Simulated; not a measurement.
# Rb2Te: band edges, effective masses and transport

Aim: where do the bands of Rb2Te have their extrema, how heavy are electrons and holes, and what Seebeck coefficient follows?

Calculated with an electronic-structure code; DFT LDA, scalar-relativistic, plane waves, PAW.

### Step 1. Starting point

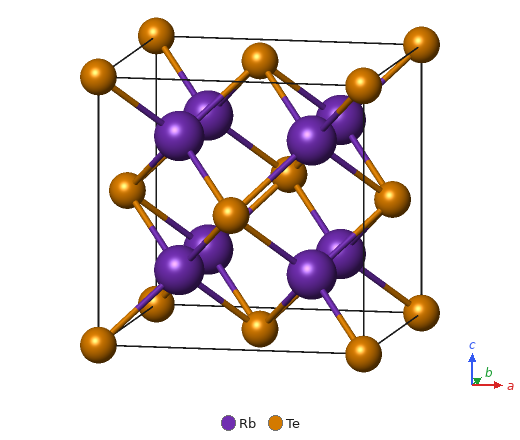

Start, viewed slightly off an axis; rubidium purple, tellurium orange. This picture shows the conventional cell, with its axes. Some periodic images of atoms are drawn too.

### Step 2. A first look on a coarse mesh

A cheap first run: it tells metal from semiconductor and sets the mesh and the occupations of what follows.

File input.yaml:

```yaml
crystal:
  lattice:
    - [0.0, 4.281104, 4.281104]
    - [4.281104, 0.0, 4.281104]
    - [4.281104, 4.281104, 0.0]
  atoms:
    - { symbol: Rb, position: [0.25, 0.25, 0.25] }
    - { symbol: Rb, position: [0.75, 0.75, 0.75] }
    - { symbol: Te, position: [0.0, 0.0, 0.0] }
kpoints:
  mp_grid: { grid: [4, 4, 4] }
hamiltonian:
  xc: lda
scf:
  occupations: { method: gaussian, width: 0.1 }
output:
  forces: true
  stress: true
  eigenvalues: true
```

Started as:

```bash
> dft run input.yaml --threads 16 --pin off --max-ram 61440MiB --backend cuda --events-out ev --progress --plain --runs-dir out --max-vram 78GiB
```

Numbers of over 12 decimals in the logs are rounded to 6 here.

What it wrote:

```text
Engine: dft, aarch64-unknown-linux-gnu
Pseudopotentials: kind: paw
Pseudopotential: Rb, paw, valence charge 9, recommended cutoff 420 eV (normal), Rb.paw
Pseudopotential: Te, paw, valence charge 16, recommended cutoff 420 eV (normal), Te.paw
Functional definition: SPW92
  exchange = slater_x
  correlation = pw_c
device memory: the entry about to start is reckoned to put 6.7 GiB on a device that reports 181.8 GiB free (of which the cap on the GPU budget leaves the run 78.0 GiB)
GPU FFT provider: cuFFT
GPU libraries: cuBLAS 13.8.1, cuFFT 12.4.0, cuSOLVER 12.3.2
GPU matrix products: emulated (plane waves: as basis.precision tells), large ones in fixed point in workspaces of 1.00 GiB
Crystal: 3 atoms, lattice volume = 156.927 Å³
Basis set: ecut = 420 eV, 3119 PW (Γ)
Bands: 21, of which v1, the nominal top of the filled ones, is band 17 counted from 1 (16 counted from 0)
Symmetry: 48 space group operations
Space group: Fm-3m (ITA 225), of the structure as read, at distance tolerance 5.4e-5 Å
k-points: 8 of 64
Non-local potential: Rb, projectors of the file, l = 0: 3, l = 1: 2, l = 2: 2
Non-local potential: Te, projectors of the file, l = 0: 2, l = 1: 2, l = 2: 2, l = 3: 2
PAW form: soft (Blöchl's): semilocal exchange-correlation on the pseudo side does not see the compensation charge
PAW frozen core: Rb, regenerated for the run's functional, and the local potential with it (the file was generated under x = pbe(κ = 0.804, μ = 0.219515), c = pbe(β = 0.066725))
PAW frozen core: Te, regenerated for the run's functional, and the local potential with it (the file was generated under x = pbe(κ = 0.804, μ = 0.219515), c = pbe(β = 0.066725))
PAW one-centre angular grid: Rb, 110 points (default); XC on 64 Gauss nodes
PAW one-centre angular grid: Te, 590 points (default); XC on 64 Gauss nodes
Initial density: superposition of atomic densities (neutral atoms: chi_scale 0, normalization atom), corrected by the library's trained network
Initial wavefunctions: pseudopotential atomic-orbital guess
GPU buffer pool allocated for 91125 grid points (all kernels)
GPU transforms: local potential and band sums: pruned to the plane-wave sphere, on 45×45×45
Functional: x = slater, c = lda
SCF iter   1: F=—  HF=-13171.700301 eV  |F-HF|=—  |Δ(HF+E_count)|=         —  Δρ=3.67e-3  dr2=1.23e-2  ethr=1.77e-3  ⟨swp⟩=8.4  Hψ=864  notcnv=0
preconditioner: auto → Resta (q_TF=auto, 2.114 Å⁻¹)  ε∞=2.3  [insulator: Δε(μ)=1.619 eV  Ē_g=11.415 eV  σ=0.100 eV  W_gap=1.00  n_scr=26 (ndim 8)  ℏωp=13.3 eV  f_vac=0.189  D(μ)=0.00/eV (n_scr^D=0)  ε∞_Penn≈2.3]
SCF iter   2: F=—  HF=-13171.698290 eV  |F-HF|=—  |Δ(HF+E_count)|=   2.01e-3  Δρ=1.89e-3  dr2=3.08e-3  ethr=3.61e-5  ⟨swp⟩=3.0  Hψ=367  notcnv=0
SCF iter   3: F=—  HF=-13171.698004 eV  |F-HF|=—  |Δ(HF+E_count)|=   2.86e-4  Δρ=3.29e-4  dr2=3.14e-4  ethr=9.06e-6  ⟨swp⟩=1.0  Hψ=168  notcnv=0
SCF iter   4: F=—  HF=-13171.697958 eV  |F-HF|=—  |Δ(HF+E_count)|=   4.59e-5  Δρ=7.12e-5  dr2=1.44e-5  ethr=9.23e-7  ⟨swp⟩=2.0  Hψ=191  notcnv=0
SCF iter   5: F=—  HF=-13171.698030 eV  |F-HF|=—  |Δ(HF+E_count)|=   7.23e-5  Δρ=1.55e-5  dr2=8.42e-7  ethr=4.23e-8  ⟨swp⟩=3.0  Hψ=264  notcnv=0
SCF iter   6: F=-13171.698031 eV  HF=-13171.698031 eV  |F-HF|=5.98e-9  |Δ(HF+E_count)|=   9.26e-7  Δρ=5.08e-6  dr2=5.59e-8  ethr=2.94e-10  ⟨swp⟩=8.2  Hψ=956  notcnv=0
SCF 1 converged in 6 iterations: F = -13171.698031 eV  dr2 = 5.59e-8
  greatest PAW one-centre occupation: 0.999 electrons in one spin orbital (limit 2), on the Te atom at site 2 (counted from 0), in its partial waves of l = 2
SCF converged after 6 iterations
Free energy (F): -13171.698031 eV
Harris-Foulkes:  -13171.698031 eV  (|F-HF|=5.98e-9)
Internal energy: -13171.698031 eV  (E = F + TS)
E sigma→0 (E₀):  -13171.698031 eV
Fermi energy:    3.323824 eV
--- Per-component energies (eV) ---
  E_band       = -507.600764
  E_kinetic    = 567.194060
  E_local      = -3120.839801  (includes V_loc(G=0)·N_el)
  E_nonlocal   = 50.553079
  E_hartree    = 1418.177469
  E_xc         = -381.678913
  E_vxc        = -377.292401  (∫ρ·V_xc dr)
  E_paw        = -9557.930295  (= ΣΔE_a)
  E_vpaw       = -463.583501  (= ΣTr[D̂ρ^β])
  E_aug_tail   = -0.000225  (compensation charges beyond the density's cutoff)
  E_ewald      = -2148.394585
  E_core_change = 1.221180  (= ΣΔE_core)
  E_smearing   = -0.000000  (= −TS)
  E_closure    = -0.000000  (closes the sum)
  Σ components = -13171.698031   (vs F -13171.698031, Δ=0.00e0)
--- Forces (eV/Å), atoms counted from 1 ---
  atom   1  Rb     0.00000000     0.00000000    -0.00000000
  atom   2  Rb    -0.00000000    -0.00000000     0.00000000
  atom   3  Te     0.00000000    -0.00000000    -0.00000000
  max |Σ_I F_I| component: 1.85e-17 eV/Å
--- Stress (GPa, compression-positive) ---
       -1.257350       0.000000       0.000000
        0.000000      -1.257350       0.000000
       -0.000000      -0.000000      -1.257350
  P = ⅓ Tr σ = -1.2573 GPa (-12.573 kbar)
--- Band table (eV; the first three rows and the last of 8) ---
  k-point 0: bands = [... 13 lower, -6.1506, 2.2902, 2.2902, 2.2902, 4.1416, 6.7446, 6.7446, 8.6939]
  k-point 1: bands = [... 13 lower, -6.0464, 1.9950, 2.3524, 2.3524, 5.1089, 6.8428, 6.8428, 7.6170]
  k-point 2: bands = [... 13 lower, -5.9537, 1.8745, 2.4159, 2.4159, 6.0358, 6.4333, 7.0461, 7.0461]
  k-point 7: bands = [... 13 lower, -5.9103, 2.0730, 2.0730, 2.4841, 5.5040, 6.8755, 6.8755, 7.7542]
```

It took 1.3 s on 1 × NVIDIA GB200 with 16 threads of Arm Neoverse V2, shared host; peak memory 1 GiB; 1.7 s of CPU time.

In the SCF lines HF is the Harris–Foulkes energy and dr2 the Hartree energy of the density residual, in eV; the loop may stop once dr2 is under the threshold and the program's other checks hold. Hψ counts applications of the Hamiltonian.

Numbers from this step:

```yaml
free_energy: -13171.6980 eV
pressure: -1.257 GPa
energy_per_atom: -4390.5660 eV
volume_per_atom: 52.31 Å³/atom
vbm_k: 0, -0.5, -0.5
cbm_k: 0, 0, 0
gap_on_the_ground_state_mesh: 1.647 eV
direct_gap_on_the_ground_state_mesh: 1.851 eV
```

The cell starts stretched (-1.3 GPa), and the mesh shows a gap of 1.65 eV.

### Step 3. Relaxation

Gaps and masses hang on the geometry, which is therefore relaxed at this level first.

input.yaml, the sections that differ from step 2:

```yaml
kpoints:
  mp_grid: { grid: [6, 6, 6] }
scf:
  occupations: { method: gaussian, width: 0.02 }
relax:
  adjacent_minimum: "off"
  f_tol: 0.005
  max_steps: 80
  cell: { stress_tol: 0.05 }
# crystal, hamiltonian, output: as in step 2
```

What it wrote:

```text
[...]
Crystal: 3 atoms, lattice volume = 156.927 Å³
Basis set: ecut = 420 eV, 3119 PW (Γ)
Bands: 21, of which v1, the nominal top of the filled ones, is band 17 counted from 1 (16 counted from 0)
Symmetry: 48 space group operations
[...]
k-points: 16 of 216
[...]
SCF iter   1: F=—  HF=-13171.702331 eV  |F-HF|=—  |Δ(HF+E_count)|=         —  Δρ=3.71e-3  dr2=1.23e-2  ethr=1.77e-3  ⟨swp⟩=8.6  Hψ=1919  notcnv=0
[...]
SCF iter   2: F=—  HF=-13171.698975 eV  |F-HF|=—  |Δ(HF+E_count)|=   3.36e-3  Δρ=1.88e-3  dr2=3.13e-3  ethr=3.61e-5  ⟨swp⟩=3.1  Hψ=696  notcnv=0
[...]
SCF iter   7: F=-13171.698609 eV  HF=-13171.698609 eV  |F-HF|=4.79e-9  |Δ(HF+E_count)|=   6.56e-8  Δρ=1.29e-6  dr2=4.08e-9  ethr=2.94e-10  ⟨swp⟩=6.0  Hψ=1410  notcnv=0
SCF 1 converged in 7 iterations: F = -13171.698609 eV  dr2 = 4.08e-9
[...]
relax step   1: F+E_penalty+E_count = -13171.69860923 eV  Δ(F+E_penalty+E_count) = +0.000e0 eV  max|allowed force component| = 3.392e-17 eV/Å  Δτ_max = 0.0000 Å  P = -1.257 GPa  Ω = 156.927 Å³  (7 SCF iters, dr2 threshold 1.00e-7 eV, accepted)
[...]
Crystal: 3 atoms, lattice volume = 150.394 Å³
Basis set: ecut = 420 eV, 2891 PW (Γ)
[...]
iter 1 solved again at ethr=4.75e-6 eV; its pass at ethr=3.10e-3 eV (dr2=1.61e-3 eV) is discarded
[...]
SCF iter   2: F=—  HF=-13171.741831 eV  |F-HF|=—  |Δ(HF+E_count)|=   4.75e-4  Δρ=2.95e-4  dr2=2.34e-4  ethr=4.75e-6  ⟨swp⟩=2.0  Hψ=400  notcnv=0
[...]
SCF iter   5: F=-13171.741866 eV  HF=-13171.741866 eV  |F-HF|=2.64e-7  |Δ(HF+E_count)|=   2.09e-6  Δρ=8.00e-6  dr2=1.49e-7  ethr=8.82e-10  ⟨swp⟩=8.4  Hψ=1983  notcnv=0
SCF 2 converged in 5 iterations: F = -13171.741866 eV  dr2 = 1.49e-7
relax step   2: F+E_penalty+E_count = -13171.74186593 eV  Δ(F+E_penalty+E_count) = -4.326e-2 eV  max|allowed force component| = 1.203e-16 eV/Å  Δτ_max = 0.0000 Å  P = -0.830 GPa  Ω = 150.394 Å³  energy of the carried Pulay correction = +3.244e-4 eV  (5 SCF iters, dr2 threshold 3.00e-7 eV, accepted)
[...]
Crystal: 3 atoms, lattice volume = 139.156 Å³
[...]
SCF iter   6: F=-13171.766566 eV  HF=-13171.766566 eV  |F-HF|=1.85e-9  |Δ(HF+E_count)|=   2.78e-7  Δρ=9.75e-7  dr2=2.41e-9  ethr=8.82e-10  ⟨swp⟩=7.2  Hψ=1770  notcnv=0
SCF 3 converged in 6 iterations: F = -13171.766566 eV  dr2 = 2.41e-9
relax step   3: F+E_penalty+E_count = -13171.76656556 eV  Δ(F+E_penalty+E_count) = -2.470e-2 eV  max|allowed force component| = 6.785e-17 eV/Å  Δτ_max = 0.0000 Å  P = +0.221 GPa  Ω = 139.156 Å³  energy of the carried Pulay correction = +9.411e-4 eV  (6 SCF iters, dr2 threshold 3.00e-7 eV, accepted)
[...]
relax step   4: F+E_penalty+E_count = -13171.76776614 eV  Δ(F+E_penalty+E_count) = -1.201e-3 eV  max|allowed force component| = 4.934e-17 eV/Å  Δτ_max = 0.0000 Å  P = -0.025 GPa  Ω = 141.374 Å³  energy of the carried Pulay correction = +8.129e-4 eV  (5 SCF iters, dr2 threshold 1.22e-7 eV, accepted)
[...]
SCF iter   1: F=—  HF=-13171.767198 eV  |F-HF|=—  |Δ(HF+E_count)|=         —  Δρ=5.63e-5  dr2=6.69e-7  ethr=1.14e-7  ⟨swp⟩=4.2  Hψ=3122  notcnv=0
[...]
SCF iter   2: F=—  HF=-13171.767080 eV  |F-HF|=—  |Δ(HF+E_count)|=   1.18e-4  Δρ=2.77e-5  dr2=1.88e-7  ethr=1.97e-9  ⟨swp⟩=2.2  Hψ=612  notcnv=0
[...]
SCF iter   6: F=-13171.767080 eV  HF=-13171.767080 eV  |F-HF|=5.46e-12  |Δ(HF+E_count)|=  1.80e-10  Δρ=2.79e-8  dr2=2.18e-12  ethr=1.00e-12  ⟨swp⟩=7.3  Hψ=1979  notcnv=0
SCF 5 converged in 6 iterations: F = -13171.767080 eV  dr2 = 2.18e-12
relax step   5: F+E_penalty+E_count = -13171.76708010 eV  Δ(F+E_penalty+E_count) = +6.860e-4 eV  max|allowed force component| = 4.934e-17 eV/Å  Δτ_max = 0.0000 Å  P = -0.029 GPa  Ω = 141.374 Å³  stress off target by 2.85e-2 GPa  SCF on the basis re-selected at this cell (its energy is not comparable with the rows above)  (6 SCF iters)
basis re-selected at this cell: Δ(F+E_penalty+E_count) = +6.860e-4 eV, ΔP = -0.003 GPa vs the last step (what re-selecting the basis moved, of the pressure what is left beyond the Pulay correction that the steps carried, after the strain that the cell walked since its last selection, with what the two solves' SCF thresholds leave and, on support functions, any second-order correction that the steps lacked; it is no measure of the basis error at this ecutwfc). The dense FFT grid was sized anew with the basis: this SCF ran on 40×40×40 points, the steps before it on 45×45×45, so part of this shift can come from that change (see relax.cell in the input reference). [rest of the remark cut]
SCF converged after 6 iterations
Free energy (F): -13171.767080 eV
[...]
Internal energy: -13171.767080 eV  (E = F + TS)
E sigma→0 (E₀):  -13171.767080 eV
Fermi energy:    4.118030 eV
[...]
--- Stress (GPa, compression-positive) ---
       -0.028522      -0.000000      -0.000000
       -0.000000      -0.028522       0.000000
       -0.000000       0.000000      -0.028522
  P = ⅓ Tr σ = -0.0285 GPa (-0.285 kbar)
--- Band table (eV; the first three rows and the last of 16) ---
  k-point 0: bands = [... 13 lower, -5.5305, 2.8996, 2.8996, 2.8996, 5.0199, 7.4318, 7.4318, 9.7032]
  k-point 1: bands = [... 13 lower, -5.4382, 2.7215, 2.9444, 2.9444, 5.5759, 7.4938, 7.4938, 9.0220]
  k-point 2: bands = [... 13 lower, -5.2803, 2.5519, 3.0366, 3.0366, 6.5128, 7.6895, 7.6895, 8.0387]
  k-point 15: bands = [... 13 lower, -5.1558, 2.4980, 2.9610, 3.2085, 6.1379, 7.4266, 8.1802, 8.8075]
--- Relaxed structure (4 steps of the walk, 4 accepted, 1 SCFs on fresh bases) ---
  F+E_penalty+E_count = -13171.76708010 eV   max|allowed force component| = 4.934e-17 eV/Å   (the final SCF, on the basis selected at the relaxed cell)
  cell:  # Å, volume = 141.3744 Å³
    - [0, 4.134727, 4.134727]
    - [4.134727, 0, 4.134727]
    - [4.134727, 4.134727, 0]
  atoms:
    - { symbol: Rb, position: [0.25, 0.25, 0.25] }
    - { symbol: Rb, position: [0.75, 0.75, 0.75] }
    - { symbol: Te, position: [0, 0, 0] }
```

It took 2.7 s on 1 × NVIDIA GB200 with 16 threads; peak memory 1.1 GiB; 4.6 s of CPU time.

Step by step:

```
step  energy less that of the first step (eV)  largest force component (eV/Å)  pressure (GPa)  volume (Å³)
   1                                   0.0000                          0.0000           -1.26       156.93
   2                                  -0.0433                          0.0000           -0.83       150.39
   3                                  -0.0680                          0.0000            0.22       139.16
   4                                  -0.0692                          0.0000           -0.03       141.37
  5*                                  -0.0685                          0.0000           -0.03       141.37
```

Relaxation steps marked * repeat the geometry before them on a plane-wave basis chosen anew for their cell, so energy and pressure can jump there.

Forces are held to the 48 operations that the run works with; a distortion that breaks them can't arise in this run.

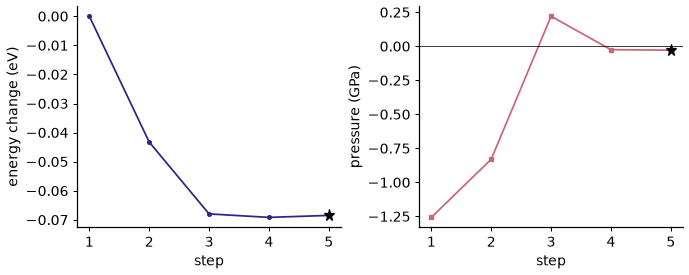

Energy and pressure along the relaxation. Stars mark steps on a basis chosen anew.

```csv
"conventional cell, symmetrised",before,after,change
a (Å),8.562,8.269,-3.4 %
b (Å),8.562,8.269,-3.4 %
c (Å),8.562,8.269,-3.4 %
volume (Å³/atom),52.31,47.12,-9.9 %
```

The relaxed structure:

```xyz
3
Lattice="0.0000 4.1347 4.1347 4.1347 0.0000 4.1347 4.1347 4.1347 0.0000" Properties=species:S:1:pos:R:3 pbc="T T T"
Rb    2.0674    2.0674    2.0674
Rb    6.2021    6.2021    6.2021
Te    0.0000    0.0000    0.0000
```

Numbers from this step:

```
free energy                         : -13171.7671 eV
pressure                            : -0.02852 GPa
energy per atom                     : -4390.5890 eV
volume per atom                     : 47.12 Å³/atom
gap on the ground-state mesh        : 1.804 eV
direct gap on the ground-state mesh : 2.120 eV
```

The relaxation ends with a pressure of -0.03 GPa.

### Step 4. Relaxation

This relaxation starts from the cell in which the run before ended, with a plane-wave basis chosen for that cell.

input.yaml: that of step 3 with these lines changed.

```diff
@@ -2,5 +2,5 @@
   lattice:
-    - [0.0, 4.281104, 4.281104]
-    - [4.281104, 0.0, 4.281104]
-    - [4.281104, 4.281104, 0.0]
+    - [0.0, 4.1347273409, 4.1347273409]
+    - [4.1347273409, 0.0, 4.1347273409]
+    - [4.1347273409, 4.1347273409, 0.0]
   atoms:
```

What it wrote:

```text
[...]
GPU FFT provider: cuFFT
GPU libraries: cuBLAS 13.8.1, cuFFT 12.4.0, cuSOLVER 12.3.2
[...]
Crystal: 3 atoms, lattice volume = 141.374 Å³
Basis set: ecut = 420 eV, 2733 PW (Γ)
Bands: 21, of which v1, the nominal top of the filled ones, is band 17 counted from 1 (16 counted from 0)
Symmetry: 48 space group operations
[...]
k-points: 16 of 216
[...]
--- Relaxed structure (1 steps of the walk, 1 accepted, 1 SCFs on fresh bases) ---
[...]
cell:  # Å, volume = 141.3744 Å³
    - [0.0, 4.1347273409, 4.1347273409]
    - [4.1347273409, 0.0, 4.1347273409]
    - [4.1347273409, 4.1347273409, 0.0]
  atoms:
    - { symbol: Rb, position: [0.250000, 0.250000, 0.250000] }
    - { symbol: Rb, position: [0.750000, 0.750000, 0.750000] }
    - { symbol: Te, position: [0.0, 0.0, 0.0] }
[key lines of the parts left out:]
SCF converged after 5 iterations
Free energy (F): -13171.767080 eV
Fermi energy:    4.118031 eV
P = ⅓ Tr σ = -0.0285 GPa (-0.285 kbar)
```

Elapsed: 1.6 s, on 1 × NVIDIA GB200 with 16 threads; peak memory 1 GiB.

Little changed from the start: no atom moved by 0.005 Å and no cell edge by 0.1 %.

### Step 5. Tight relaxation

The runs that follow take small differences, which need a base closer to rest than an ordinary relaxation gives.

input.yaml, the sections that differ from step 4:

```yaml
scf:
  occupations: { method: fixed }
relax:
  adjacent_minimum: "off"
  f_tol: 0.001
  max_steps: 60
  cell: { stress_tol: 0.01 }
# crystal, kpoints, hamiltonian, output: as in step 4
```

What it wrote:

```text
[...]
Crystal: 3 atoms, lattice volume = 141.374 Å³
Basis set: ecut = 420 eV, 2733 PW (Γ)
Bands: 21, of which v1, the nominal top of the filled ones, is band 17 counted from 1 (16 counted from 0)
Symmetry: 48 space group operations
[...]
k-points: 16 of 216
[...]
k-point 15: bands = [... 13 lower, -5.1408, 2.5101, 2.9744, 3.2227, 6.1509, 7.4431, 8.1975, 8.8244]
--- Relaxed structure (3 steps of the walk, 3 accepted, 1 SCFs on fresh bases) ---
[...]
cell:  # Å, volume = 141.1060 Å³
    - [0, 4.132110, 4.132110]
    - [4.132110, 0, 4.132110]
    - [4.132110, 4.132110, 0]
  atoms:
    - { symbol: Rb, position: [0.25, 0.25, 0.25] }
    - { symbol: Rb, position: [0.75, 0.75, 0.75] }
    - { symbol: Te, position: [0, 0, 0] }
[key lines of the parts left out:]
SCF converged after 5 iterations
Free energy (F): -13171.767103 eV
Fermi energy:    3.229961 eV
P = ⅓ Tr σ = -0.0000 GPa (-0.000 kbar)
```

Elapsed: 2.5 s, on 1 × NVIDIA GB200 with 16 threads; peak memory 1 GiB; 3.5 s of CPU time.

Little changed from the start: no atom moved by 0.005 Å and no cell edge by 0.1 %.

Numbers from this step:

* pressure: -1.91e-5 GPa
* volume per atom: 47.04 Å³/atom
* gap on the ground-state mesh: 1.807 eV
* direct gap on the ground-state mesh: 2.125 eV

[end of part 1 of 2]

[Launcher and loader lines and one remark on files are left out of these logs.]

[Logs are printed without paths, hosts, clocks, repeated set-up lines and the standing remarks that a program may print on its own settings, such as how far it seeks lower states.]

[Hosts, paths, dates, database ids (printed as entryN), source tags and the programs' standing remarks are cut or masked in the printed files.]
